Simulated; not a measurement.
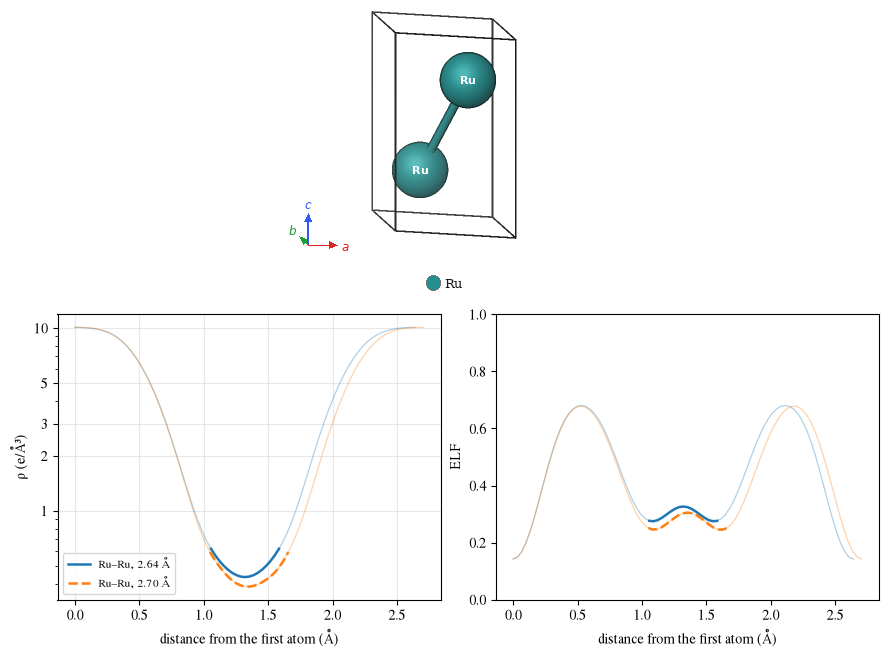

Figure. Ru. Valence charge density (pseudo) and electron localisation function along straight lines between neighbouring atoms. Thin, pale parts lie inside the atomic spheres. The structure is drawn too.

Space group P6₃/mmc; computed without spin polarisation; the SCF solution may not be the lowest one.

The calculation used DFT, r2SCAN, PAW with the program's default frozen-core files, scalar-relativistic; relaxation of cell and atoms.

Core electrons are frozen (PAW), and the valence fields are smoothed inside the atomic spheres.

Input file:

```
crystal:
  lattice:
    - [2.70580000002, 0.0, 0.0]
    - [-1.35290000001, 2.34329153757, 0.0]
    - [0.0, 0.0, 4.2819]
  atoms:
    - { symbol: Ru, position: [0.333333333333, 0.666666666667, 0.25] }
    - { symbol: Ru, position: [0.666666666667, 0.333333333333, 0.75] }
kpoints:
  mp_grid: { grid: [16, 16, 8] }
scf:
  occupations: { method: fermi_dirac, width: 0.05 }
hamiltonian:
  xc: r2scan
  pseudopotentials: { kind: paw }
relax:
  f_tol: 0.002
  max_steps: 80
  cell: {}
output:
  forces: true
  stress: true
  write_density: true
  write_potential: true
  elf: true
  volumetric_format: npy
```

Command:

```sh
dft run input.yaml --threads 1 --pin off --max-ram 3072MiB --backend cpu --events-out ev --progress --plain --runs-dir out
```

Below, planes, directions and counts refer to the conventional cell (a = 2.70 Å, b = 2.70 Å, c = 4.26 Å, α = 90.00°, β = 90.00°, γ = 120.00°).

The fields are those of the run's last geometry, not of the input's.

What can be read from the curves?

Ru–Ru (2.64 Å): ρ is about 0.43 e/Å³ halfway; the ELF is about 0.35 at the midpoint.
Ru–Ru (2.70 Å): ρ is about 0.38 e/Å³ halfway; the ELF is about 0.30 at the midpoint.

Timing: a run of the r2SCAN relaxation behind this (2 atoms in its input) took 47 s (wall time) on one thread of Arm Neoverse V1, with a peak memory of 0.43 GiB. The host was shared with other jobs. The program was a development build.
